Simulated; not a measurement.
# TaN (P-6m2): modes against uniaxial strain along c

Aim: how do the optical modes of TaN (P-6m2) shift and split under this strain?

Method: DFT LDA, scalar-relativistic, plane waves, PAW; PAW set soft_1.

### Step 1. The starting structure

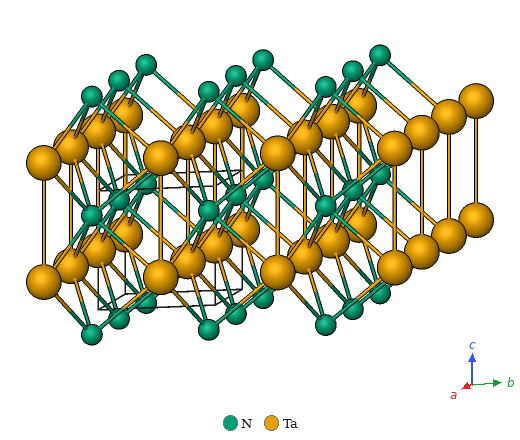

The cell as given, slightly off an axis (nitrogen teal, tantalum orange). 3×3×2 cells are drawn. Some periodic images of atoms are drawn too.

### Step 2. A rough relaxation first

A rough relaxation comes first, because large forces or stress need no tight tolerances yet.

Contents of input.yaml:

```yaml
crystal:
  lattice:
    - [2.938, 0.0, 0.0]
    - [-1.469, 2.5443826363, 0.0]
    - [0.0, 0.0, 2.883]
  atoms:
    - { symbol: "N", position: [0.66666667, 0.33333333, 0.0] }
    - { symbol: Ta, position: [0.0, 0.0, 0.5] }
kpoints:
  mp_grid: { grid: [9, 9, 8] }
hamiltonian:
  xc: lda
  pseudopotentials: { kind: paw, paw: { folder: soft_1 }, xc_functional: pbe }
scf:
  occupations: { method: gaussian, width: 0.1 }
output:
  forces: true
  stress: true
  eigenvalues: true
relax:
  adjacent_minimum: "off"
  f_tol: 0.05
  max_steps: 80
  cell: { stress_tol: 0.5 }
```

The run is started by

```bash
$ dft run input.yaml --threads 4 --pin off --max-ram 10240MiB --backend cpu --events-out ev --progress --plain --runs-dir out
```

Numbers of over 12 decimals in the logs are rounded to 6 here.

What it wrote:

```text
The last accepted step is kept in <dir> (removed where the run ends without a failure and the disk answers)
Engine: dft, aarch64-unknown-linux-gnu
Pseudopotentials: kind: paw
Pseudopotential: N, paw, valence charge 5, recommended cutoff 420 eV (normal), soft_1/N.paw
Pseudopotential: Ta, paw, valence charge 13, recommended cutoff 420 eV (normal), soft_1/Ta.paw
Functional definition: SPW92
[...]
--- Relaxed structure (4 steps of the walk, 4 accepted, 1 SCFs on fresh bases) ---
  F+E_penalty+E_count = -10060.03402565 eV   max|allowed force component| = 7.401e-17 eV/Å   (the final SCF, on the basis selected at the relaxed cell)
  cell:  # Å, volume = 20.8703 Å³
    - [2.906418, 0.0, 0.0]
    - [-1.453209, 2.517031, 0.0]
    - [0.0, 0.0, 2.852872]
  atoms:
    - { symbol: N, position: [0.666667, 0.333333, 0.0] }
    - { symbol: Ta, position: [1.8503717008154215e-17, -1.8503717008154243e-17, 0.5] }
[key lines of the parts left out:]
SCF converged after 8 iterations
Free energy (F): -10060.034026 eV
Fermi energy:    20.538947 eV
P = ⅓ Tr σ = -0.1679 GPa (-1.679 kbar)
```

Wall time 2.5 s (4 threads of Arm Neoverse V2, shared host); peak memory 0.3 GiB.

The steps of the relaxation:

| step | energy less that of the first step (eV) | largest force component (eV/Å) | pressure (GPa) | volume (Å³) |
| --- | --- | --- | --- | --- |
| 1 | 0.0000 | 0.0000 | -11.60 | 21.55 |
| 2 | -0.0131 | 0.0000 | 8.07 | 20.43 |
| 3 | -0.0265 | 0.0000 | 0.03 | 20.87 |
| 4 | -0.0270 | 0.0000 | -0.07 | 20.87 |
| 5* | -0.0257 | 0.0000 | -0.17 | 20.87 |

Relaxation steps marked * repeat the geometry before them on a plane-wave basis chosen anew for their cell, so energy and pressure can jump there.

The run keeps the 12 symmetry operations that it works with, so distortions that break them were not tested.

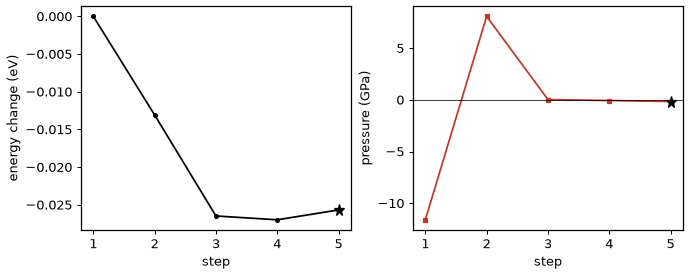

Energy and pressure along the relaxation. Stars mark steps on a basis chosen anew.

| conventional cell, symmetrised | before | after | change |
| --- | --- | --- | --- |
| a (Å) | 2.938 | 2.906 | -1.1 % |
| b (Å) | 2.938 | 2.906 | -1.1 % |
| c (Å) | 2.883 | 2.853 | -1.0 % |
| volume (Å³/atom) | 10.78 | 10.44 | -3.2 % |

Final coordinates:

```
N Ta
1.0
     2.90642    0.00000    0.00000
    -1.45321    2.51703    0.00000
     0.00000    0.00000    2.85287
N Ta
1 1
Direct
  0.66667 0.33333 0.00000
  0.00000 0.00000 0.50000
```

Numbers from this step:

| Quantity | Value |
| --- | --- |
| pressure | -0.1679 GPa |
| volume per atom | 10.44 Å³ |
| gap on the k-mesh | 0 eV |

In this step the volume went from 10.78 to 10.44 Å³/atom.

### Step 3. Relaxation

The cell and atoms are relaxed, since residual forces and stress would shift the frequencies.

input.yaml, the sections that differ from step 2:

```yaml
crystal:
  lattice:
    - [2.906417592, 0.0, 0.0]
    - [-1.453208796, 2.5170314687, 0.0]
    - [0.0, 0.0, 2.8528722576]
  atoms:
    - { symbol: "N", position: [0.6666666667, 0.3333333333, 0.0] }
    - { symbol: Ta, position: [0.0, 0.0, 0.5] }
kpoints:
  mp_grid: { grid: [18, 18, 14] }
relax:
  adjacent_minimum: "off"
  f_tol: 0.005
  max_steps: 80
  cell: { stress_tol: 0.05 }
# hamiltonian, scf, output: as in step 2
```

What it wrote:

```text
[...]
Crystal: 2 atoms, lattice volume = 20.870 Å³
Basis set: ecut = 420 eV, 405 PW (Γ)
Bands: 13, of which v1, the nominal top of the filled ones, is band 9 counted from 1 (8 counted from 0)
Symmetry: 12 space group operations
[...]
k-points: 296 of 4536 (time reversal used)
[...]
k-point 295: bands = [... 5 lower, 11.9751, 13.8365, 16.6117, 20.1767, 25.2352, 25.7555, 27.4748, 28.3018]
--- Relaxed structure (3 steps of the walk, 2 accepted, 1 SCFs on fresh bases) ---
[...]
cell:  # Å, volume = 20.8622 Å³
    - [2.906555, 0.0, 0.0]
    - [-1.453278, 2.517151, 0]
    - [0.0, 0, 2.851499]
  atoms:
    - { symbol: N, position: [0.666667, 0.333333, 0] }
    - { symbol: Ta, position: [-3.7007434155248937e-17, 0, 0.5] }
[key lines of the parts left out:]
SCF converged after 7 iterations
Free energy (F): -10060.033344 eV
Fermi energy:    20.445684 eV
P = ⅓ Tr σ = 0.0002 GPa (0.002 kbar)
```

Wall time 7.4 s (4 threads); peak memory 0.41 GiB.

Little changed from the start: no atom moved by 0.005 Å and no cell edge by 0.1 %.

This step gave:

```
pressure        : 1.79e-4 GPa
volume per atom : 10.43 Å³
```

In this step the volume went from 10.44 to 10.43 Å³/atom.

### Step 4. Tight relaxation

Phonons need small forces and stress, so the relaxation is finished with tight tolerances on 18×18×16 k points.

input.yaml, the sections that differ from step 3:

```yaml
crystal:
  lattice:
    - [2.9065554379, 0.0, 0.0]
    - [-1.4532777189, 2.5171508467, 0.0]
    - [0.0, 0.0, 2.8514994028]
  atoms:
    - { symbol: "N", position: [0.6666666667, 0.3333333333, 0.0] }
    - { symbol: Ta, position: [0.0, 0.0, 0.5] }
kpoints:
  mp_grid: { grid: [18, 18, 16] }
scf:
  occupations: { method: methfessel_paxton, width: 0.2 }
relax:
  adjacent_minimum: "off"
  f_tol: 0.001
  max_steps: 60
  cell: { stress_tol: 0.01 }
# hamiltonian, output: as in step 3
```

What it wrote:

```text
[...]
Crystal: 2 atoms, lattice volume = 20.862 Å³
Basis set: ecut = 420 eV, 405 PW (Γ)
Bands: 13, of which v1, the nominal top of the filled ones, is band 9 counted from 1 (8 counted from 0)
Symmetry: 12 space group operations
[...]
k-points: 333 of 5184 (time reversal used)
[...]
k-point 332: bands = [... 5 lower, 11.9749, 13.8358, 16.6109, 20.1754, 25.2341, 25.7540, 27.4727, 28.3003]
--- Relaxed structure (3 steps of the walk, 2 accepted, 1 SCFs on fresh bases) ---
[...]
cell:  # Å, volume = 20.8630 Å³
    - [2.906508, -2.886695392243731e-11, 0]
    - [-1.453254, 2.517110, 0]
    - [0, 0, 2.851695]
  atoms:
    - { symbol: N, position: [0.666667, 0.333333, 0] }
    - { symbol: Ta, position: [-3.700743415524895e-17, 0, 0.500000] }
[key lines of the parts left out:]
SCF converged after 3 iterations
Free energy (F): -10060.033086 eV
Fermi energy:    20.407835 eV
P = ⅓ Tr σ = -0.0008 GPa (-0.008 kbar)
```

Elapsed: 7.8 s, on 4 threads; peak memory 0.42 GiB.

Little changed from the start: no atom moved by 0.005 Å and no cell edge by 0.1 %.

This step gave:

```yaml
pressure: -7.71e-4 GPa
```

The forces vanish by symmetry and the pressure is -0.001 GPa, within the tolerances set. The cell now holds 10.43 Å³/atom.

### Step 5. Modes at rest

Phonons follow from the second derivative of the energy, found here by linear response.

The modes at rest are the reference of the series.

input.yaml, the sections that differ from step 4:

```yaml
crystal:
  lattice:
    - [2.906508423, 0.0, 0.0]
    - [-1.4532542115, 2.5171101307, 0.0]
    - [0.0, 0.0, 2.8516946941]
  atoms:
    - { symbol: "N", position: [0.6666666667, 0.3333333333, 0.0] }
    - { symbol: Ta, position: [0.0, 0.0, 0.5] }
output:
  eigenvalues: true
phonons:
  method: dfpt
# kpoints, hamiltonian, scf: as in step 4
# relax: removed
```

What it wrote:

```text
zone centre: on kpoints.mp_grid the ground state, and the responses unless they are solved on pairs of k-points, stand on 819 of the mesh's 5184 k-points, reduced under 4 symmetry operations, with k and −k counted as one. Each operation leaves every solved displacement unchanged or reverses it
[...]
Crystal: 2 atoms, lattice volume = 20.863 Å³
Basis set: ecut = 420 eV, 405 PW (Γ), exchange–correlation on 40×40×40 points (8 copies of the dense FFT grid, shifted against one another)
Bands: 13, of which v1, the nominal top of the filled ones, is band 9 counted from 1 (8 counted from 0)
Symmetry: 12 space group operations
k-points: 819 of 5184 (irreducible under 4 space group operations, time reversal used)
[...]
SCF iter   1: F=—  HF=-10060.080589 eV  |F-HF|=—  |Δ(HF+E_count)|=         —  Δρ=4.86e-2  dr2=2.92e-1  ethr=3.10e-3  ⟨swp⟩=5.0  Hψ=52934  notcnv=0
[...]
SCF iter   8: F=-10060.033087 eV  HF=-10060.033087 eV  |F-HF|=3.64e-12  |Δ(HF+E_count)|=  1.46e-11  S|Δr|=    0.00e0  Δρ=5.93e-8  dr2=2.35e-13  ethr=1.00e-12  ⟨swp⟩=6.0  Hψ=45388  notcnv=0
SCF 1 converged in 8 iterations: F = -10060.033087 eV  dr2 = 2.35e-13
[...]
DFPT response loops at Γ: preconditioner auto → Kerker (q_TF=auto, 2.662 Å⁻¹) (partly filled bands, converged f_vac=0.000); β = 1.00, the filter's whole step (`scf.mixing.beta` (0.50) is not read by the response loops under this deck's `scf.mixing.preconditioner`; to damp them name `kerker` or `kerker_dos`, under which they read `scf.mixing.beta`, and type it under 1.00, their step now; both keys bind the ground state too); Broyden in place of MSR1
SCF converged after 8 iterations
[...]
Free energy (F): -10060.033087 eV
[...]
Internal energy: -10060.033856 eV  (E = F + TS)
E sigma→0 (E₀):  -10060.033279 eV
Entropy (-TS):   0.000769 eV (0.385 meV/atom)
Fermi energy:    20.407835 eV
[...]
--- Band table (eV; the first three rows and the last of 819) ---
  k-point 0: bands = [... 5 lower, 15.7822, 15.7822, 16.1360, 17.5408, 23.0267, 24.1959, 24.1959, 24.6107]
  k-point 1: bands = [... 5 lower, 15.8157, 15.8157, 15.8389, 17.7907, 23.1655, 23.5491, 23.5491, 25.1068]
  k-point 2: bands = [... 5 lower, 15.1650, 15.9118, 15.9118, 18.3692, 22.7076, 22.7076, 23.5429, 25.4900]
  k-point 818: bands = [... 5 lower, 12.6717, 13.5274, 16.3118, 19.4689, 24.7932, 25.7210, 26.7854, 27.8471]
--- Phonons (Γ-DFPT): 4 representative perturbations + reference, on 819 of 5184 k-points (Σ response iterations 12) ---
  k mesh reduced under 4 symmetry operations, with k and −k counted as one. Each operation leaves every solved displacement unchanged or reverses it
  ASR residual: 2.315e-5 → 0.000e0 eV/Å²; symmetrization residual: 3.332e-6 eV/Å²
  ASR residual per site (eV/Å²): 2.31e-5 2.21e-5
  Γ frequencies (cm⁻¹): 0.00 0.00 0.00 543.74 543.74 567.89
  non-analytic LO–TO correction: not included (Born effective charges unavailable; polar crystals: no LO–TO splitting at Γ)
```

The job ended after 20 s (4 threads; peak memory 0.88 GiB).

This step gave:

```yaml
sum_rule_residual_before_enforcement: 2.31e-5 eV/Å²
point_group: -6m2
highest_optical_mode_at_the_zone_centre_no_lo_to_term: 567.9 cm⁻¹
lowest_optical_zone_centre_mode: 543.7 cm⁻¹
```

Patterns of degenerate modes are one choice out of their space. Modes at Γ, with each element's share of the kinetic energy:

| mode | frequency (cm⁻¹) | symmetry | N % | Ta % |
| --- | --- | --- | --- | --- |
| 1 | 0.0 | acoustic | 7 | 93 |
| 2 | 0.0 | acoustic | 7 | 93 |
| 3 | 0.0 | acoustic | 7 | 93 |
| 4 | 543.7 | E' | 93 | 7 |
| 5 | 543.7 | E' | 93 | 7 |
| 6 | 567.9 | A2'' | 93 | 7 |

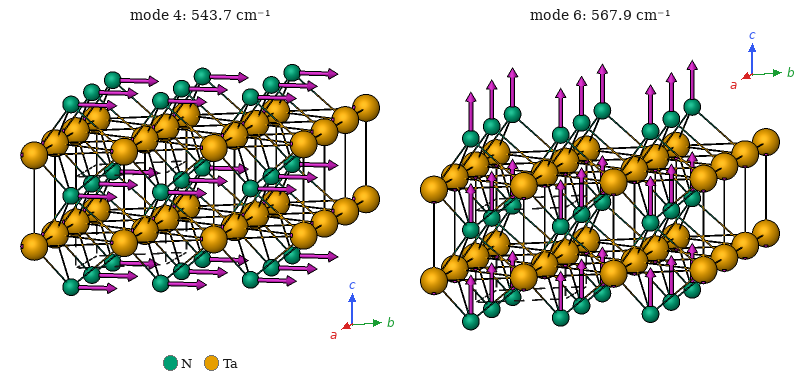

Displacement patterns of modes 4 and 6 at Γ; arrows are exaggerated. 3×3×2 cells are drawn. Some periodic images of atoms are drawn too.

Before it was imposed, the acoustic sum rule was missed by 2.3e-5 eV/Å². Small misses are needed for a sound result but don't prove that mesh and cutoff are converged. The lowest optical mode is real, 544 cm⁻¹.

### Step 6. A member of the series: uniaxial strain of +4 % along c

The cell takes a uniaxial strain of +4 % along c. The strained length and the angles are held, while the rest of the cell and the atoms relax.

input.yaml, the sections that differ from step 5:

```yaml
crystal:
  lattice:
    - [2.8912953022, 0.0, 0.0]
    - [-1.4456476511, 2.5039351815, 0.0]
    - [0.0, 0.0, 2.9657624818]
  atoms:
    - { symbol: "N", position: [0.6666666689, 0.3333333311, 0.0] }
    - { symbol: Ta, position: [-2.2e-09, 2.2e-09, 0.5] }
output:
  forces: true
  stress: true
  eigenvalues: true
relax:
  adjacent_minimum: "off"
  f_tol: 0.001
  max_steps: 60
  cell: { stress_tol: 0.01, fix: [c, angles] }
# kpoints, hamiltonian, scf: as in step 5
# phonons: removed
```

What it wrote:

```text
[...]
k-point 818: bands = [... 5 lower, 12.5886, 13.6692, 14.5065, 19.4230, 24.0892, 25.5714, 25.5728, 27.0411]
--- Relaxed structure (4 steps of the walk, 3 accepted, 2 SCFs on fresh bases) ---
[...]
cell:  # Å, volume = 21.4027 Å³
    - [2.886696, 0, 0.0]
    - [-1.443348, 2.499952, 0.0]
    - [0.0, 0.0, 2.9657624818]
  atoms:
    - { symbol: N, position: [0.666667, 0.333333, 0.0] }
    - { symbol: Ta, position: [7.008875762617415e-10, -7.008876014347569e-10, 0.5] }
[key lines of the parts left out:]
SCF converged after 4 iterations
Free energy (F): -10059.952511 eV
Fermi energy:    19.833738 eV
P = ⅓ Tr σ = -10.0892 GPa (-100.892 kbar)
```

The job ended after 28 s (4 threads; peak memory 0.6 GiB; 1.8 min of CPU time).

Relaxation path:

| step | energy less that of the first step (eV) | largest force component (eV/Å) | pressure (GPa) | volume (Å³) |
| --- | --- | --- | --- | --- |
| 1 | 0.0000 | 0.0000 | -11.14 | 21.47 |
| 2 | -0.0002 | 0.0000 | -8.92 | 21.33 |
| 3 | -0.0004 | 0.0000 | -10.09 | 21.40 |
| 4* | -0.0003 | 0.0000 | -10.11 | 21.40 |
| 5 | -0.0003 | 0.0000 | -10.09 | 21.40 |
| 6* | -0.0003 | 0.0000 | -10.09 | 21.40 |

Relaxation steps marked * repeat the geometry before them on a plane-wave basis chosen anew for their cell, so energy and pressure can jump there. Relaxation step 2 was tried and not accepted.

| conventional cell, symmetrised | before | after | change |
| --- | --- | --- | --- |
| a (Å) | 2.891 | 2.887 | -0.2 % |
| b (Å) | 2.891 | 2.887 | -0.2 % |
| c (Å) | 2.966 | 2.966 | -0.0 % |
| volume (Å³/atom) | 10.74 | 10.70 | -0.3 % |

Final coordinates:

```
N Ta
1.0
     2.88670    0.00000    0.00000
    -1.44335    2.49995    0.00000
     0.00000    0.00000    2.96576
N Ta
1 1
Direct
  0.66667 0.33333 0.00000
  0.00000 0.00000 0.50000
```

This step gave:

| Property | Result |
| --- | --- |
| pressure | -10.09 GPa |
| volume per atom | 10.70 Å³ |

The largest force component left is 1.6e-4 meV/Å.

### Step 7. Zone-centre modes of the member: uniaxial strain of +4 % along c

The zone-centre modes follow for uniaxial strain of +4 % along c.

input.yaml, the sections that differ from step 6:

```yaml
crystal:
  lattice:
    - [2.886696074, 0.0, 0.0]
    - [-1.443348037, 2.4999521331, 0.0]
    - [0.0, 0.0, 2.9657624818]
  atoms:
    - { symbol: "N", position: [0.666666666, 0.333333334, 0.0] }
    - { symbol: Ta, position: [7.0e-10, -7.0e-10, 0.5] }
output:
  eigenvalues: true
phonons:
  method: dfpt
# kpoints, hamiltonian, scf: as in step 6
# relax: removed
```

What it wrote:

```text
[...]
Crystal: 2 atoms, lattice volume = 21.403 Å³
Basis set: ecut = 420 eV, 405 PW (Γ), exchange–correlation on 40×40×40 points (8 copies of the dense FFT grid, shifted against one another)
Bands: 13, of which v1, the nominal top of the filled ones, is band 9 counted from 1 (8 counted from 0)
Symmetry: 12 space group operations
k-points: 819 of 5184 (irreducible under 4 space group operations, time reversal used)
[...]
SCF iter   1: F=—  HF=-10060.015823 eV  |F-HF|=—  |Δ(HF+E_count)|=         —  Δρ=4.83e-2  dr2=3.07e-1  ethr=3.10e-3  ⟨swp⟩=5.0  Hψ=53337  notcnv=0
[...]
SCF iter   8: F=-10059.952512 eV  HF=-10059.952512 eV  |F-HF|=1.82e-12  |Δ(HF+E_count)|=  2.18e-11  S|Δr|=    0.00e0  Δρ=7.67e-8  dr2=4.98e-13  ethr=1.00e-12  ⟨swp⟩=6.1  Hψ=46648  notcnv=0
SCF 1 converged in 8 iterations: F = -10059.952512 eV  dr2 = 4.98e-13
[...]
SCF converged after 8 iterations
[...]
Free energy (F): -10059.952512 eV
[...]
Internal energy: -10059.952719 eV  (E = F + TS)
E sigma→0 (E₀):  -10059.952564 eV
Entropy (-TS):   0.000208 eV (0.104 meV/atom)
Fermi energy:    19.833738 eV
[...]
--- Band table (eV; the first three rows and the last of 819) ---
  k-point 0: bands = [... 5 lower, 15.5120, 15.6855, 15.6855, 16.7247, 22.6460, 23.2275, 23.2275, 23.8007]
  k-point 1: bands = [... 5 lower, 15.1574, 15.7160, 15.7160, 17.0312, 22.7309, 22.7309, 22.7774, 24.1746]
  k-point 2: bands = [... 5 lower, 14.4454, 15.8040, 15.8040, 17.6337, 22.0058, 22.0058, 23.1408, 24.5294]
  k-point 818: bands = [... 5 lower, 12.4587, 13.1749, 15.7790, 18.7361, 24.1830, 24.5315, 26.0072, 26.9550]
[...]
ASR residual: 4.526e-5 → 0.000e0 eV/Å²; symmetrization residual: 2.154e-6 eV/Å²
  ASR residual per site (eV/Å²): 4.53e-5 2.13e-5
  Γ frequencies (cm⁻¹): 0.00 0.00 0.00 496.43 506.82 506.82
[...]
```

Elapsed: 20 s, on 4 threads; peak memory 0.9 GiB; 72 s of CPU time.

Numbers from this step:

| Item | Value |
| --- | --- |
| sum-rule residual before enforcement | 4.53e-5 eV/Å² |
| highest optical mode at the zone centre (no LO-TO term) | 506.8 cm⁻¹ |
| lowest optical zone-centre mode | 496.4 cm⁻¹ |

Patterns of degenerate modes are one choice out of their space. Modes at Γ, with each element's share of the kinetic energy:

| mode | frequency (cm⁻¹) | symmetry | N % | Ta % |
| --- | --- | --- | --- | --- |
| 1 | 0.0 | acoustic | 7 | 93 |
| 2 | 0.0 | acoustic | 7 | 93 |
| 3 | 0.0 | acoustic | 7 | 93 |
| 4 | 496.4 | A2'' | 93 | 7 |
| 5 | 506.8 | E' | 93 | 7 |
| 6 | 506.8 | E' | 93 | 7 |

The lowest optical mode is real, 496 cm⁻¹, and the highest lies at 506.8 cm⁻¹.

For the highest optical mode at the zone centre (no LO-TO term), step 5 gave 568 cm⁻¹; this run, with strain 4 %, gives 507 cm⁻¹ (-11 %).

(Continued in part 2 of 2.)

[Logs are printed without paths, hosts, clocks, repeated set-up lines and the standing remarks that a program may print on its own settings, such as how far it seeks lower states.]

[Hosts, paths, dates, database ids (printed as entryN), source tags and the programs' standing remarks are cut or masked in the printed files.]
